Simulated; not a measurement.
# Ta interstitial in Ta₃N₅: how the atoms around it move

A Ta interstitial in Ta₃N₅, a crystal with space group Cmcm: charge state +1, in a supercell of 65 atoms. The atoms were relaxed with PBEsol.

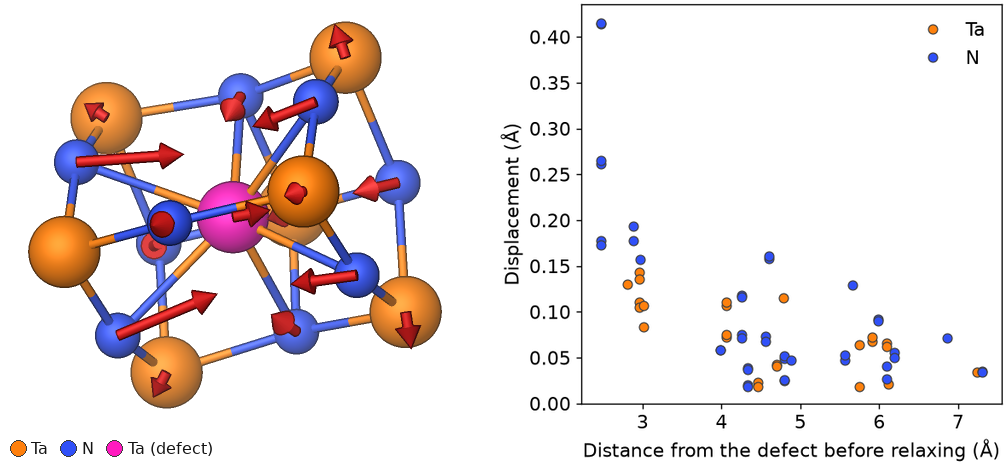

Left: the surroundings of the defect before relaxing, with arrows 4 times as long as the displacements. Right: how far each other atom moves.

The nearest neighbours of the Ta atom are six N. Their distance from it shrinks from 2.47 to 2.23 Å on average. They don't all do so alike: afterwards they lie between 2.19 and 2.27 Å away. Ta itself leaves the site's centre by 0.15 Å. The largest displacement of another atom is 0.42 Å; beyond 3.9 Å, half the shortest distance between a defect and its periodic image, no atom moves by more than 0.17 Å.

Cost of the run (relaxation of atoms, PBEsol, Ta5N8, 65 atoms, charge +1, k-mesh 1×1×1, cutoff 420 eV): 1.9 min of wall time on 4 threads of Arm Neoverse V2, shared host.
